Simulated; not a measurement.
Run report: TiFe$_{4}$, single-point calculation (part 1 of 2)

TiFe$_{4}$ (5 atoms in the cell), computed with DFT PBE, scalar-relativistic, plane waves, PAW, spin-polarised.

The structure derives from a Materials Project entry. Figures and captions count atoms from 1; the log counts them from 0 in places.

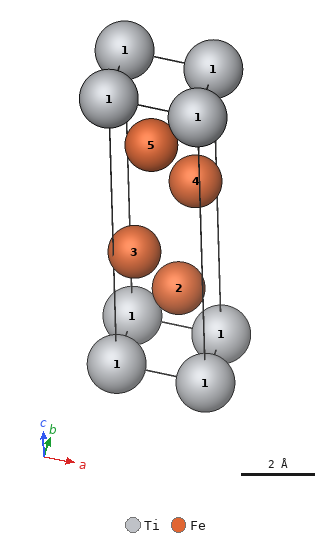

*The structure as given in the input (spheres-only view of the reduced cell, seen at an oblique angle; atoms are numbered from 1 in the order of the input).*

Key numbers:

| quantity | value |
| --- | --- |
| outcome | converged |
| space group (tolerance 0.01 Å) | Fmmm (69) |
| electrons treated | 76 |
| free energy | −20420.9949 eV |
| Fermi energy | 17.860 eV |
| gap on the k-point mesh | none (metallic) |
| net moment of the cell | 3.91 μB |
| integrated absolute moment | 5.26 μB |
| pressure | −6.19 GPa |
| largest force (length of the vector) | 0.859 eV/Å |
| hardware | 1 thread of Arm Neoverse V2, 24 GiB of memory available, shared host |
| wall time | 12 min |
| peak memory | 2.1 GiB |

Remarks:

The electronic state found may not be the lowest one. Notes on the run: the search outside the symmetry group is no proof of a minimum; another magnetic order may lie lower.

Input file:
```yaml
crystal:
  lattice:
    - [0.0, 1.787949, 9.4368986093]
    - [1.7812670356, 0.0, 9.4368986093]
    - [1.7812670356, 1.787949, 0.0]
  atoms:
    - { symbol: Ti, position: [0.0, 0.0, 0.0], spin: -0.39 }
    - { symbol: Fe, position: [0.3909085, 0.3909085, 0.6090915], spin: 2.01 }
    - { symbol: Fe, position: [0.7997525, 0.7997525, 0.2002475], spin: 2.51 }
    - { symbol: Fe, position: [0.2002475, 0.2002475, 0.7997525], spin: 2.51 }
    - { symbol: Fe, position: [0.6090915, 0.6090915, 0.3909085], spin: 2.01 }
basis:
  ecutwfc: 420
kpoints:
  mp_grid: { grid: [14, 14, 14] }
hamiltonian:
  xc: pbe
scf:
  occupations: { method: gaussian, width: 0.1 }
output:
  forces: true
  stress: true
  eigenvalues: true
  populations: true
  write_density: true
  write_potential: true
  elf: true
  volumetric_format: npy
magnetization:
  spin_polarized: true
```

Command:
```bash
dft run input.yaml --threads 1 --pin off --max-ram 2560MiB --backend cpu --events-out ev --progress --plain --runs-dir out
```

What the program printed:
```
basis.fft_grid_basis auto: the FFT boxes are laid along the combinations [[1, -1, 0], [0, 1, 0], [0, 0, 1]] of the cell's own vectors, 2.524, 9.604 and 2.524 Å long. The dense box has 18×72×18 points. Along the cell's own vectors, as sized, it would have 72×72×18, 4.00 times as many. basis.fft_grid_basis: typed keeps the cell's own vectors: state it where this run's energies or levels are differenced outside the engine with another run's, or held beside a run that keeps those vectors. Those combinations have planes normal to reciprocal vector 3, as the cell's own vectors have. Each planar average written beside output.write_density, output.write_potential has a row for each plane of the box: 18. The volumetric files lie along those combinations, not along the cell's own vectors: a cube or XSF file states them, and fields.json those of NumPy files.
Engine: dft, aarch64-unknown-linux-gnu
Pseudopotentials: kind: paw
Pseudopotential: Ti, paw, valence charge 12, recommended cutoff 420 eV (normal), Ti.paw
Pseudopotential: Fe, paw, valence charge 16, recommended cutoff 420 eV (normal), Fe.paw
Functional definition: PBE
  parameter kappa = 0.804
  parameter beta = 0.06672455060314922
  exchange = pbe_x(kappa = kappa, mu = beta*pi^2/3)
  correlation = pbe_c(beta = beta)
Crystal: 5 atoms, lattice volume = 60.110 Å³
Basis set: ecut = 420 eV, 1143 PW (Γ), FFT grids on a1−a2, a2, a3, exchange–correlation on 36×144×36 points (8 copies of the dense FFT grid, shifted against one another)
Bands: 52, of which v1, the nominal top of the filled ones, is band 38 counted from 1 (37 counted from 0)
Symmetry: 8 space group operations
Space group: Fmmm (ITA 69), of the structure as read, at distance tolerance 3.9e-5 Å
Magnetic group: BNS 69.521 (UNI 619), of the structure as read, at distance tolerance 3.9e-5 Å
k-points: 428 of 2744
Non-local potential: Ti, projectors of the file, l = 0: 3, l = 1: 2, l = 2: 3, l = 3: 1
Non-local potential: Fe, projectors of the file, l = 0: 3, l = 1: 2, l = 2: 3, l = 3: 1
PAW form: soft (Blöchl's): semilocal exchange-correlation on the pseudo side does not see the compensation charge
PAW one-centre angular grid: Ti, 590 points (default); XC on 64 Gauss nodes
PAW one-centre angular grid: Fe, 590 points (default); XC on 64 Gauss nodes
Initial density: superposition of atomic densities (chi_scale 0.1, normalization cell)
Starting moments: Σ|m| = 9.43 μB on 5 of 5 sites
Initial wavefunctions: pseudopotential atomic-orbital guess
Functional: x = pbe(κ = 0.804, μ = 0.2195149727645171), c = pbe(β = 0.06672455060314922)
SCF iter   1: F=—  HF=-20423.629445 eV  |F-HF|=—  |Δ(HF+E_count)|=         —  Δρ=2.03e-1 (↑2.03e-1 ↓7.85e-2)  dr2=1.14e1  dr2_m=1.01e1  M=2.827 μB ∫|m|=3.331 μB  β_m=0.30  ethr=3.10e-3  ⟨swp⟩=5.1  Hψ=131695  notcnv=0  defer=106
Mixer restart at iter 1: flushing history
preconditioner: auto → Kerker (q_TF=auto, 2.837 Å⁻¹)  [metal: Δε(μ)=0.000 eV  Ē_g=5.774 eV  σ=0.100 eV  W_gap=0.00  n_scr=24 (ndim 8)  ℏωp=28.7 eV  f_vac=0.000  D(μ)=7.69/eV (n_scr^D=98)]
spin=Collinear: Kerker preconditioning applied to the charge; magnetization (m = ρ↑ − ρ↓) channel mixes plain (no charge-response kernel on spin).
SCF iter   2: F=—  HF=-20419.224376 eV  |F-HF|=—  |Δ(HF+E_count)|=    4.41e0  Δρ=7.42e-2 (↑7.42e-2 ↓4.72e-2)  dr2=1.43e0  dr2_m=1.87e0  M=4.124 μB ∫|m|=4.835 μB  β_m=0.39  ethr=3.10e-3  ⟨swp⟩=2.7  Hψ=77342  notcnv=0  defer=3826
SCF iter   3: F=—  HF=-20419.852614 eV  |F-HF|=—  |Δ(HF+E_count)|=   6.28e-1  Δρ=2.28e-2 (↑2.00e-2 ↓2.28e-2)  dr2=1.95e-1  dr2_m=2.22e-1  M=4.451 μB ∫|m|=5.364 μB  β_m=0.57  ethr=1.89e-3  ⟨swp⟩=2.0  Hψ=54001  notcnv=0  defer=3828
SCF iter   4: F=—  HF=-20420.911592 eV  |F-HF|=—  |Δ(HF+E_count)|=    1.06e0  Δρ=1.21e-2 (↑1.21e-2 ↓6.62e-3)  dr2=1.62e-1  dr2_m=1.77e-2  M=4.509 μB ∫|m|=5.633 μB  β_m=0.79  ethr=2.57e-4  ⟨swp⟩=3.1  Hψ=81993  notcnv=0  defer=3826
SCF iter   5: F=—  HF=-20420.994365 eV  |F-HF|=—  |Δ(HF+E_count)|=   8.28e-2  Δρ=7.79e-3 (↑7.79e-3 ↓4.64e-3)  dr2=1.29e-2  dr2_m=1.89e-2  M=4.339 μB ∫|m|=5.549 μB  β_m=0.83  ethr=2.14e-4  ⟨swp⟩=2.1  Hψ=70460  notcnv=0  defer=3615
SCF iter   6: F=—  HF=-20420.989986 eV  |F-HF|=—  |Δ(HF+E_count)|=   4.38e-3  Δρ=6.18e-3 (↑5.08e-3 ↓6.18e-3)  dr2=3.04e-2  dr2_m=9.77e-3  M=4.237 μB ∫|m|=5.490 μB  β_m=0.83  ethr=1.70e-5  ⟨swp⟩=2.0  Hψ=85018  notcnv=0  defer=3561
SCF iter   7: F=—  HF=-20420.998434 eV  |F-HF|=—  |Δ(HF+E_count)|=   8.45e-3  Δρ=9.59e-3 (↑9.59e-3 ↓3.51e-3)  dr2=2.80e-2  dr2_m=2.16e-2  M=4.144 μB ∫|m|=5.420 μB  β_m=0.92  ethr=1.70e-5  ⟨swp⟩=2.0  Hψ=85797  notcnv=0  defer=3557
SCF iter   8: F=—  HF=-20420.992730 eV  |F-HF|=—  |Δ(HF+E_count)|=   5.70e-3  Δρ=3.07e-3 (↑3.07e-3 ↓2.29e-3)  dr2=5.27e-3  dr2_m=2.65e-3  M=3.947 μB ∫|m|=5.299 μB  β_m=0.96  ethr=1.70e-5  ⟨swp⟩=2.0  Hψ=70706  notcnv=0  defer=3544
SCF iter   9: F=—  HF=-20420.994969 eV  |F-HF|=—  |Δ(HF+E_count)|=   2.24e-3  Δρ=1.08e-3 (↑1.08e-3 ↓1.02e-3)  dr2=2.45e-3  dr2_m=4.27e-4  M=3.957 μB ∫|m|=5.304 μB  β_m=0.98  ethr=6.93e-6  ⟨swp⟩=2.1  Hψ=58298  notcnv=0  defer=3532
SCF iter  10: F=—  HF=-20420.994965 eV  |F-HF|=—  |Δ(HF+E_count)|=   3.29e-6  Δρ=8.33e-4 (↑8.33e-4 ↓7.16e-4)  dr2=3.89e-4  dr2_m=2.81e-4  M=3.922 μB ∫|m|=5.280 μB  β_m=0.99  ethr=3.22e-6  ⟨swp⟩=1.7  Hψ=49420  notcnv=0  defer=3533
SCF iter  11: F=—  HF=-20420.994909 eV  |F-HF|=—  |Δ(HF+E_count)|=   5.66e-5  Δρ=3.30e-4 (↑3.30e-4 ↓2.84e-4)  dr2=3.22e-4  dr2_m=1.27e-5  M=3.912 μB ∫|m|=5.268 μB  β_m=0.99  ethr=5.12e-7  ⟨swp⟩=2.0  Hψ=66108  notcnv=0  defer=3530
SCF iter  12: F=—  HF=-20420.994952 eV  |F-HF|=—  |Δ(HF+E_count)|=   4.36e-5  Δρ=7.32e-4 (↑7.32e-4 ↓1.36e-4)  dr2=5.62e-4  dr2_m=8.48e-5  M=3.908 μB ∫|m|=5.259 μB  β_m=1.00  ethr=4.23e-7  ⟨swp⟩=2.0  Hψ=59248  notcnv=0  defer=3530
SCF iter  13: F=—  HF=-20420.994913 eV  |F-HF|=—  |Δ(HF+E_count)|=   3.90e-5  Δρ=1.13e-4 (↑1.13e-4 ↓8.72e-5)  dr2=4.84e-5  dr2_m=2.01e-6  M=3.915 μB ∫|m|=5.263 μB  β_m=1.00  ethr=4.23e-7  ⟨swp⟩=2.3  Hψ=56434  notcnv=0  defer=3530
SCF iter  14: F=—  HF=-20420.994913 eV  |F-HF|=—  |Δ(HF+E_count)|=   8.13e-7  Δρ=4.93e-5 (↑4.83e-5 ↓4.93e-5)  dr2=1.17e-5  dr2_m=1.20e-7  M=3.912 μB ∫|m|=5.259 μB  β_m=1.00  ethr=6.36e-8  ⟨swp⟩=2.0  Hψ=57838  notcnv=0  defer=3529
SCF iter  15: F=—  HF=-20420.994913 eV  |F-HF|=—  |Δ(HF+E_count)|=   1.59e-7  Δρ=3.64e-5 (↑3.48e-5 ↓3.64e-5)  dr2=8.92e-6  dr2_m=5.53e-8  M=3.910 μB ∫|m|=5.257 μB  β_m=0.90  ethr=1.54e-8  ⟨swp⟩=2.2  Hψ=53166  notcnv=0  defer=3529
SCF iter  16: F=—  HF=-20420.994912 eV  |F-HF|=—  |Δ(HF+E_count)|=   2.01e-7  Δρ=1.35e-5 (↑9.33e-6 ↓1.35e-5)  dr2=1.99e-7  dr2_m=5.86e-8  M=3.910 μB ∫|m|=5.256 μB  β_m=0.95  ethr=1.17e-8  ⟨swp⟩=1.0  Hψ=44545  notcnv=0  defer=3529
SCF iter  17: F=—  HF=-20420.994913 eV  |F-HF|=—  |Δ(HF+E_count)|=   2.40e-8  Δρ=1.11e-5 (↑1.11e-5 ↓1.08e-5)  dr2=1.17e-7  dr2_m=5.84e-8  M=3.911 μB ∫|m|=5.257 μB  β_m=0.97  ethr=2.62e-10  ⟨swp⟩=2.0  Hψ=62325  notcnv=0  defer=3529
SCF iter  18: F=—  HF=-20420.994913 eV  |F-HF|=—  |Δ(HF+E_count)|=   1.45e-9  Δρ=3.63e-6 (↑3.63e-6 ↓1.95e-6)  dr2=1.74e-8  dr2_m=2.01e-9  M=3.910 μB ∫|m|=5.256 μB  β_m=0.99  ethr=1.54e-10  ⟨swp⟩=1.8  Hψ=52393  notcnv=0  defer=3529
SCF iter  19: F=-20420.994912 eV  HF=-20420.994913 eV  |F-HF|=2.16e-8  |Δ(HF+E_count)|=   1.16e-9  Δρ=1.88e-6 (↑1.88e-6 ↓1.77e-6)  dr2=2.22e-8  dr2_m=5.39e-11  M=3.910 μB ∫|m|=5.256 μB  ethr=2.29e-11  ⟨swp⟩=10.4  Hψ=244100  notcnv=0
SCF 1 converged in 19 iterations: F = -20420.994912 eV  dr2 = 2.22e-8
  greatest PAW one-centre occupation: 1.000 electrons in one spin orbital (limit 2), on the Fe atom at site 4 (counted from 0), in its partial waves of l = 0
Symmetry: 4 space group operations
k-points: 428 of 2744 (time reversal used)
Initial density: read from a saved state, or passed on in memory by an earlier SCF of this step, an earlier step, the calling program or the single point that the run made first
Starting moments: Σ|m| = 9.43 μB on 5 of 5 sites; this step starts from the density that it was given
Initial wavefunctions: those read from a saved state, or passed on in memory by an earlier step or the calling program
iter 1 solved again at ethr=2.92e-11 eV; its pass at ethr=1.32e-6 eV (dr2=2.22e-8 eV) is discarded
SCF iter   1: F=—  HF=-20420.994913 eV  |F-HF|=—  |Δ(HF+E_count)|=         —  Δρ=1.88e-6 (↑1.88e-6 ↓1.77e-6)  dr2=2.22e-8  dr2_m=5.39e-11  M=3.910 μB ∫|m|=5.256 μB  ethr=2.92e-11  ⟨swp⟩=1.0  Hψ=177625  notcnv=0
preconditioner: auto → Kerker (q_TF=auto, 2.837 Å⁻¹)  [metal: Δε(μ)=0.001 eV  Ē_g=5.482 eV  σ=0.100 eV  W_gap=0.01  n_scr=24 (ndim 8)  ℏωp=28.7 eV  f_vac=0.000  D(μ)=7.66/eV (n_scr^D=98)]
spin=Collinear: Kerker preconditioning applied to the charge; magnetization (m = ρ↑ − ρ↓) channel mixes plain (no charge-response kernel on spin).
SCF iter   2: F=—  HF=-20420.994913 eV  |F-HF|=—  |Δ(HF+E_count)|=   9.00e-7  Δρ=7.57e-5 (↑7.57e-5 ↓5.52e-5)  dr2=4.71e-5  dr2_m=8.61e-8  M=3.911 μB ∫|m|=5.256 μB  β_m=0.30  ethr=2.92e-11  ⟨swp⟩=4.1  Hψ=93267  notcnv=0
SCF iter   3: F=—  HF=-20420.994914 eV  |F-HF|=—  |Δ(HF+E_count)|=   2.66e-7  Δρ=1.11e-4 (↑1.11e-4 ↓9.35e-5)  dr2=4.89e-5  dr2_m=1.99e-7  M=3.910 μB ∫|m|=5.255 μB  β_m=0.22  ethr=2.92e-11  ⟨swp⟩=3.0  Hψ=99227  notcnv=0
SCF iter   4: F=—  HF=-20420.994913 eV  |F-HF|=—  |Δ(HF+E_count)|=   1.01e-6  Δρ=3.51e-5 (↑2.93e-5 ↓3.51e-5)  dr2=6.52e-6  dr2_m=1.32e-8  M=3.910 μB ∫|m|=5.256 μB  β_m=0.16  ethr=2.92e-11  ⟨swp⟩=3.0  Hψ=86861  notcnv=0
SCF iter   5: F=—  HF=-20420.994913 eV  |F-HF|=—  |Δ(HF+E_count)|=   1.05e-7  Δρ=8.23e-6 (↑6.49e-6 ↓8.23e-6)  dr2=1.20e-6  dr2_m=1.00e-9  M=3.910 μB ∫|m|=5.256 μB  β_m=0.23  ethr=2.92e-11  ⟨swp⟩=2.0  Hψ=67054  notcnv=0
SCF iter   6: F=-20420.994912 eV  HF=-20420.994913 eV  |F-HF|=6.70e-8  |Δ(HF+E_count)|=   4.40e-8  Δρ=2.71e-6 (↑2.60e-6 ↓2.71e-6)  dr2=7.26e-8  dr2_m=2.33e-10  M=3.910 μB ∫|m|=5.256 μB  ethr=2.92e-11  ⟨swp⟩=1.0  Hψ=118194  notcnv=0
SCF 2 converged in 6 iterations: F = -20420.994912 eV  dr2 = 7.26e-8
  greatest PAW one-centre occupation: 1.000 electrons in one spin orbital (limit 2), on the Fe atom at site 1 (counted from 0), in its partial waves of l = 0
WARN: the run takes no state from an SCF along what the orbitals of the run's state read of its open shells (or to have them read: on a GPU, or by another smearing), with 4 of the crystal's symmetry operations given up: the memory left no room for the minimisation of its SCF, so that no field was tried
iter 1 solved again at ethr=1.32e-10 eV; its pass at ethr=1.32e-6 eV (dr2=1.08e-6 eV) is discarded
```
